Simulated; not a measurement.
# The band structure of Cs₃Pb₂Br₇, by element

A slab with the composition Cs₃Pb₂Br₇, 12.1 Å thick, a = 5.870 Å in the plane. Calculated with the PBE functional (a plane-wave cutoff of 1800 eV and 6 × 6 × 1 k-points). The size of the dots shows how much of each state lies on each element, as shares of the weight projected on atoms.

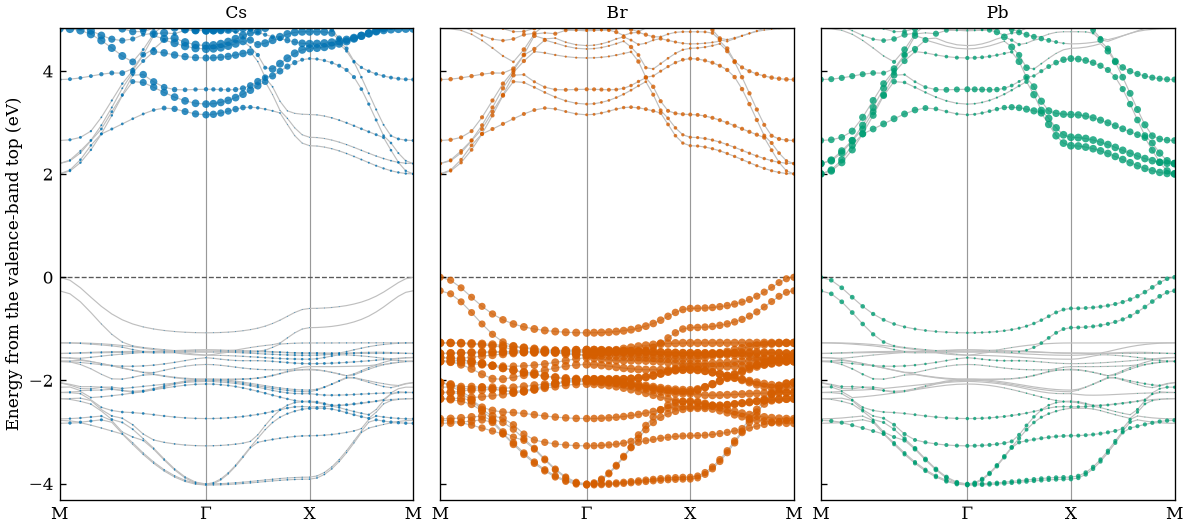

At the valence-band top, at M, 72 % of the weight lies on Br and 28 % on Pb. At the conduction-band bottom, at M, 78 % of the weight lies on Pb, 14 % on Br and 8 % on Cs. Both band edges lie at M on this path. The smallest gap on the path, 2.00 eV, is a vertical one to within 0.01 eV. Gaps from PBE tend to fall short of measured ones, often by a third or more. Spin–orbit coupling is left out.

Measured cost: 7.6 min on 4 threads of Arm Neoverse V2, shared host (SCF, fields at the nuclei and bands, PBE, Cs3Pb2Br7, 12 atoms, k-mesh 6×6×1, cutoff 1800 eV).
